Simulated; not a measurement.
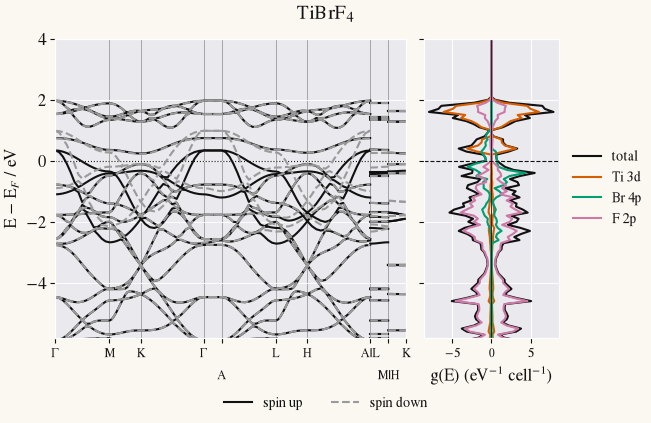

Describe the figure.

Band structure and density of states of TiBrF₄, space group P6/mmm (No. 191), 6 atoms in the cell. Level of theory: DFT PBE, scalar-relativistic, plane waves, PAW, spin-polarised, 12×12×4 k mesh, 420 eV cutoff. Energies are counted from the Fermi level. The partial curves are projected on Löwdin-orthogonalised atomic shells. Spin-down states are drawn negative.

A metal: 2 spin-up and 2 spin-down bands cross the Fermi level along this path. At A the nearest levels lie 0.78 eV below and 0.34 eV above the Fermi level. The density of states at the Fermi level isn't well fixed here: it changes fast, and within 0.3 eV it runs from 1.4 to 5.9 per eV and cell. The two spin channels differ: the cell has a net moment of 0.6 μB, with spin up in the majority.

The structure is an invented one, so it need not be a known or stable phase.

Time and hardware: the run behind this (6 atoms in its input, 2 SCF iterations) took 83 s (wall time) on one thread of Arm Neoverse V1, with a peak memory of 0.66 GiB. The host was shared, so the time is rough. The program was a development build.
